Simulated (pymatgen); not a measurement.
# X-ray and neutron powder patterns of NaTiS₂

NaTiS₂ (space group R3̄m, No. 166), with a = 3.469 Å and c = 20.580 Å. The two patterns below are simulations from the same structure, for Cu Kα radiation (1.5418 Å) and neutrons of 1.1545 Å (without magnetic scattering). The axis Q = 4π sin θ/λ doesn’t depend on the wavelength, so lines of the same planes stand at the same place.

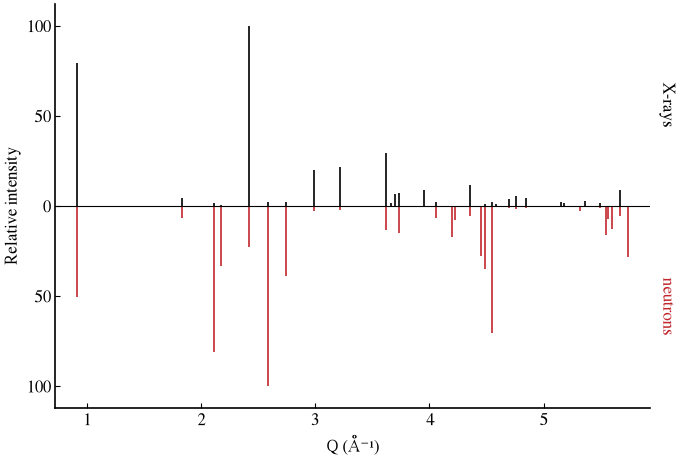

In the range that both cover, (104) (d = 2.594 Å) is the strongest line with X-rays and (015) (d = 2.427 Å) with neutrons. (015) goes from 2 % with X-rays to 100 % with neutrons. (104) goes from 100 % with X-rays to 23 % with neutrons. X-rays scatter from electrons, so Ti with 22 of them outweighs Na with 11, and the atoms' scattering falls off towards high Q. Neutrons scatter from nuclei, without such a fall-off, and with scattering lengths that have nothing to do with the number of electrons: −3.4 fm for Ti, 2.8 fm for S and 3.6 fm for Na. The negative sign of Ti means a phase opposite to that of the other nuclei. The X-ray pattern was computed with B factors of 0.8 to 1.0 Å², the neutron pattern with B factors of 1.5 to 1.6 Å². Both patterns are scaled to their strongest line in the range shown; lines under about 0.5 % are missing.

Run times and hardware (pymatgen, NaTiS2), all on 1 thread of Arm Neoverse V2, shared host:

| run | wall time |
| --- | --- |
| X-ray powder pattern | 1.3 s |
| neutron powder pattern | 1.3 s |
